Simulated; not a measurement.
# CH₄FNOSi: a spread of methods and bases, part 2 of 2

Gaussian basis; the settings change from run to run.

### 7 revPBE0/def2-TZVPP

Options: charge +1, multiplicity 2.

The input, in.yaml:

```yaml
crystal:
  periodic: [false, false, false]
  atoms:
    - {symbol: N, position_ang: [-0.102625, 0.776478, 1.347249]}
    - {symbol: C, position_ang: [0.598505, 0.010225, 0.487003]}
    - {symbol: O, position_ang: [1.740508, -0.367232, 0.686867]}
    - {symbol: Si, position_ang: [-0.172264, -0.556107, -1.157367]}
    - {symbol: F, position_ang: [-1.671124, 0.010988, -1.288840]}
    - {symbol: H, position_ang: [0.322695, 1.067190, 2.214450]}
    - {symbol: H, position_ang: [-1.042695, 1.063731, 1.139336]}
    - {symbol: H, position_ang: [0.637226, -0.017972, -2.271301]}
    - {symbol: H, position_ang: [-0.221627, -2.033603, -1.174698]}
basis:
  gaussian: {orbitals: def2-TZVPP}
total_charge: 1
magnetization: {spin_polarized: true, initial_magnetization: 1}
hamiltonian: {xc: {name: revPBE0}}
```

Started as:

```bash
$ dft run in.yaml --threads 2 --pin off --events-out ev --progress --plain --max-ram 4352MiB
```

The program printed, cut to the lines that bear on the results:

```text
Functional definition: revPBE0
  name "revPBE0"
  cite "Zhang & Yang, Phys. Rev. Lett. 80, 890 (1998) doi:10.1103/PhysRevLett.80.890"
  cite "Adamo & Barone, J. Chem. Phys. 110, 6158 (1999) doi:10.1063/1.478522"
  cite "Perdew, Burke & Ernzerhof, Phys. Rev. Lett. 77, 3865 (1996) doi:10.1103/PhysRevLett.77.3865"
[...]
1169 factors; their error is unknown
[...]
mean field -15224.41856239 eV, -559.4870626862 hartree, gradient 6.0e-5 eV, S^2 0.756929; 2 other end points of the search recorded, 0 dependent functions left out
reference -15224.41859627 eV, -559.4870639313 hartree; 24, 23 occupied and 198, 199 virtual orbitals, 1169 factors
Total energy: -15224.41859627 eV, -559.4870639313 hartree
```

Wall time 13 s (2 threads of Arm Neoverse V1, shared host); peak memory 0.66 GiB.

⟨S²⟩ 0.757.

### 8 PBE0/def2-SVPD

This run has multiplicity 3, atoms shaken by 0.15 Å, D3(BJ) dispersion, high accuracy.

The input, in.yaml:

```yaml
crystal:
  periodic: [false, false, false]
  atoms:
    - {symbol: N, position_ang: [-0.022124, 0.771067, 1.304349]}
    - {symbol: C, position_ang: [0.575389, -0.022515, 0.391300]}
    - {symbol: O, position_ang: [1.624363, -0.288992, 0.551679]}
    - {symbol: Si, position_ang: [-0.323401, -0.613471, -1.184029]}
    - {symbol: F, position_ang: [-1.724597, 0.014628, -1.466619]}
    - {symbol: H, position_ang: [0.351714, 1.018855, 2.137459]}
    - {symbol: H, position_ang: [-0.924901, 1.051710, 1.389985]}
    - {symbol: H, position_ang: [0.837210, -0.194754, -2.249784]}
    - {symbol: H, position_ang: [-0.367416, -1.979793, -1.286146]}
basis:
  gaussian: {orbitals: def2-SVPD}
magnetization: {spin_polarized: true, initial_magnetization: 2}
hamiltonian: {xc: {name: PBE0}, dispersion: d3bj}
accuracy: high
output: {forces: true}
```

Same command.

The program printed, cut to the lines that bear on the results:

```text
Functional definition: PBE0
  name "PBE0"
  cite "Adamo & Barone, J. Chem. Phys. 110, 6158 (1999) doi:10.1063/1.478522"
  cite "Perdew, Burke & Ernzerhof, Phys. Rev. Lett. 77, 3865 (1996) doi:10.1103/PhysRevLett.77.3865"
  parent pbe
[...]
2854 factors; integrals over basis functions are off by at most 3.6e-9 eV
[...]
mean field -15210.40868929 eV, -558.9722093461 hartree, gradient 6.3e-8 eV, S^2 2.007218; 4 other end points of the search recorded, 0 dependent functions left out
[...]
reference -15210.40869266 eV, -558.9722094698 hartree; 25, 23 occupied and 117, 119 virtual orbitals, 2854 factors
Total energy: -15210.55750696 eV, -558.9776782945 hartree
Atom 0 at    -0.022124     0.771067     1.304349 Å, force    -0.982895     0.944663    -0.516622 eV/Å
Atom 1 at     0.575389    -0.022515     0.391300 Å, force   -17.495290     3.974291    -2.983878 eV/Å
Atom 2 at     1.624363    -0.288992     0.551679 Å, force    18.789537    -5.279958     1.817062 eV/Å
Atom 3 at    -0.323401    -0.613471    -1.184029 Å, force     4.817129     1.734721    -0.725626 eV/Å
Atom 4 at    -1.724597     0.014628    -1.466619 Å, force    -2.328968     1.125806    -0.068677 eV/Å
Atom 5 at     0.351714     1.018855     2.137459 Å, force     2.647739     0.253354     2.960923 eV/Å
Atom 6 at    -0.924901     1.051710     1.389985 Å, force    -3.555833     0.413509    -1.065408 eV/Å
Atom 7 at     0.837210    -0.194754    -2.249784 Å, force    -1.250573    -0.306933     0.740861 eV/Å
Atom 8 at    -0.367416    -1.979793    -1.286146 Å, force    -0.640846    -2.859452    -0.158635 eV/Å
Dipole moment:    -0.231146     0.111429     0.390089 e Å
```

Wall time 32 s (2 threads of Arm Neoverse V1, shared host); peak memory 0.86 GiB.

Largest force 19.602 eV/Å, dipole 2.24 D, ⟨S²⟩ 2.007.

### 9 B3LYP/cc-pVTZ

This run has atoms shaken by 0.03 Å, a point charge of 2.00 e beside it, D3(BJ) dispersion.

The input, in.yaml:

```yaml
crystal:
  periodic: [false, false, false]
  atoms:
    - {symbol: N, position_ang: [-0.096306, 0.785582, 1.329913]}
    - {symbol: C, position_ang: [0.543502, 0.039763, 0.498544]}
    - {symbol: O, position_ang: [1.747215, -0.391484, 0.675005]}
    - {symbol: Si, position_ang: [-0.228885, -0.528184, -1.093110]}
    - {symbol: F, position_ang: [-1.684406, 0.024559, -1.336385]}
    - {symbol: H, position_ang: [0.341932, 1.066544, 2.188422]}
    - {symbol: H, position_ang: [-1.052927, 1.050881, 1.104362]}
    - {symbol: H, position_ang: [0.666809, -0.048009, -2.217804]}
    - {symbol: H, position_ang: [-0.231183, -2.014481, -1.179031]}
basis:
  gaussian: {orbitals: cc-pVTZ, point_charges: [{charge: 2.00, position_ang: [4.552, -0.183, 0.873]}]}
hamiltonian: {xc: {name: B3LYP}, dispersion: d3bj}
output: {forces: true}
```

The command is unchanged.

The program printed, cut to the lines that bear on the results:

```text
Functional definition: B3LYP
  name "B3LYP"
  cite "Stephens, Devlin, Chabalowski & Frisch, J. Phys. Chem. 98, 11623 (1994) doi:10.1021/j100096a001"
  cite "Becke, Phys. Rev. A 38, 3098 (1988) doi:10.1103/PhysRevA.38.3098"
  cite "Lee, Yang & Parr, Phys. Rev. B 37, 785 (1988) doi:10.1103/PhysRevB.37.785"
  cite "Vosko, Wilk & Nusair, Can. J. Phys. 58, 1200 (1980) doi:10.1139/p80-159"
[...]
1176 factors; their error is unknown
[...]
mean field -15241.48039605 eV, -560.1140735083 hartree, gradient 4.3e-5 eV, S^2 0.000000; 0 other end points of the search recorded, 0 dependent functions left out
[...]
reference -15241.48063522 eV, -560.1140822976 hartree; 24, 24 occupied and 186, 186 virtual orbitals, 1176 factors
Total energy: -15241.78772263 eV, -560.1253675518 hartree
Atom 0 at    -0.096306     0.785582     1.329913 Å, force    -0.800597     0.706623     0.597105 eV/Å
Atom 1 at     0.543502     0.039763     0.498544 Å, force     2.322942    -1.410124    -0.411060 eV/Å
Atom 2 at     1.747215    -0.391484     0.675005 Å, force     0.717088     1.083681     0.230494 eV/Å
Atom 3 at    -0.228885    -0.528184    -1.093110 Å, force     0.760006    -1.325779    -2.493595 eV/Å
Atom 4 at    -1.684406     0.024559    -1.336385 Å, force    -0.722303     0.511518     0.351267 eV/Å
Atom 5 at     0.341932     1.066544     2.188422 Å, force    -0.207216     0.265455     0.436482 eV/Å
Atom 6 at    -1.052927     1.050881     1.104362 Å, force     0.252528     0.118691     0.421941 eV/Å
Atom 7 at     0.666809    -0.048009    -2.217804 Å, force    -0.248316     0.049556     0.649248 eV/Å
Atom 8 at    -0.231183    -2.014481    -1.179031 Å, force    -0.013649     0.266972     0.402729 eV/Å
Dipole moment:    -1.348922     0.454598     0.135318 e Å
```

Run time: 6.5 s. Hardware: 2 threads of Arm Neoverse V1, shared host; peak memory 0.47 GiB.

Largest force 2.925 eV/Å, dipole 6.87 D.

### 10 PBEsol/cc-pVDZ

The input, in.yaml:

```yaml
crystal:
  periodic: [false, false, false]
  atoms:
    - {symbol: N, position_ang: [-0.102625, 0.776478, 1.347249]}
    - {symbol: C, position_ang: [0.598505, 0.010225, 0.487003]}
    - {symbol: O, position_ang: [1.740508, -0.367232, 0.686867]}
    - {symbol: Si, position_ang: [-0.172264, -0.556107, -1.157367]}
    - {symbol: F, position_ang: [-1.671124, 0.010988, -1.288840]}
    - {symbol: H, position_ang: [0.322695, 1.067190, 2.214450]}
    - {symbol: H, position_ang: [-1.042695, 1.063731, 1.139336]}
    - {symbol: H, position_ang: [0.637226, -0.017972, -2.271301]}
    - {symbol: H, position_ang: [-0.221627, -2.033603, -1.174698]}
basis:
  gaussian: {orbitals: cc-pVDZ}
hamiltonian: {xc: {name: PBEsol}}
```

Same command.

The program printed:

```text
Functional definition: PBEsol
  name "PBEsol"
  cite "Perdew et al., Phys. Rev. Lett. 100, 136406 (2008) doi:10.1103/PhysRevLett.100.136406"
  cite "Perdew, Burke & Ernzerhof, Phys. Rev. Lett. 77, 3865 (1996) doi:10.1103/PhysRevLett.77.3865"
  parent pbesol
  exchange = pbesol_x
  correlation = pbesol_c
1119 factors; their error is unknown
mean field evaluation 1: about -15176.7351 eV, gradient 6.2e1 eV
mean field evaluation 2: about -15146.5149 eV, gradient 1.3e2 eV
mean field evaluation 4: about -15183.8313 eV, gradient 1.0e1 eV
mean field evaluation 8: about -15184.0629 eV, gradient 1.2e-1 eV
mean field evaluation 16: about -15184.0208 eV, gradient 1.9e-4 eV
mean field -15184.02079802 eV, -558.0024722284 hartree, gradient 2.6e-5 eV, S^2 0.000000; 0 other end points of the search recorded, 0 dependent functions left out
reference -15184.02083122 eV, -558.0024734482 hartree; 24, 24 occupied and 70, 70 virtual orbitals, 1119 factors
Total energy: -15184.02083122 eV, -558.0024734482 hartree
```

It took 1.4 s on 2 threads of Arm Neoverse V1, shared host.

### 11 The runs in one table

```
             level  charge  multiplicity              geometry  functions  energy (eV)     time
  LC-wPBE/def2-SVP       1             2                scaled         94   -15207.651     12 s
wB97M-V/def2-mTZVP      -1             2               relaxed        115   -15233.572  1.7 min
   r2SCAN/def2-SVP       0             1               relaxed         94   -15220.904    5.5 s
        RPA/6-31G*      -1             2               relaxed         87   -15205.437     41 s
       RPA/cc-pVTZ       1             2                shaken        210   -15187.643     18 s
revPBE0/def2-TZVPP       1             2               relaxed        222   -15224.419     13 s
    PBE0/def2-SVPD       0             3                shaken        142   -15210.558     32 s
     B3LYP/cc-pVTZ       0             1  shaken, point charge        210   -15241.788    6.5 s
    PBEsol/cc-pVDZ       0             1               relaxed         94   -15184.021    1.4 s
```

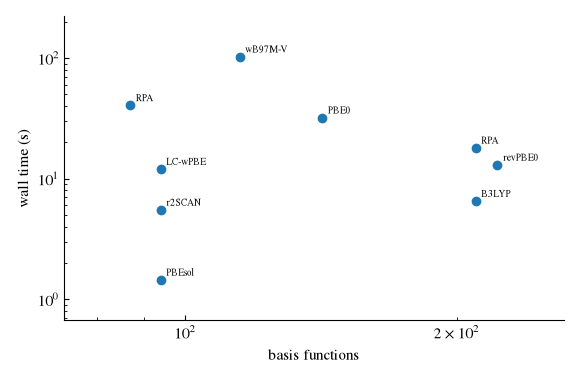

Wall time against the number of basis functions (shared host).

### 12 What came out

This closing draws on all 2 parts.

| quantity | value |
| --- | --- |
| runs | 9 |
| quickest | PBEsol/cc-pVDZ, 1.4 s |
| slowest | wB97M-V/def2-mTZVP, 1.7 min |
| spread of total energies, same state and geometry | 36.9 eV |

wB97M-V/def2-mTZVP took 71 times as long as PBEsol/cc-pVDZ. The jobs differ in tasks and options as well as level. The totals spread over 37 eV; they can't be compared across methods or bases.
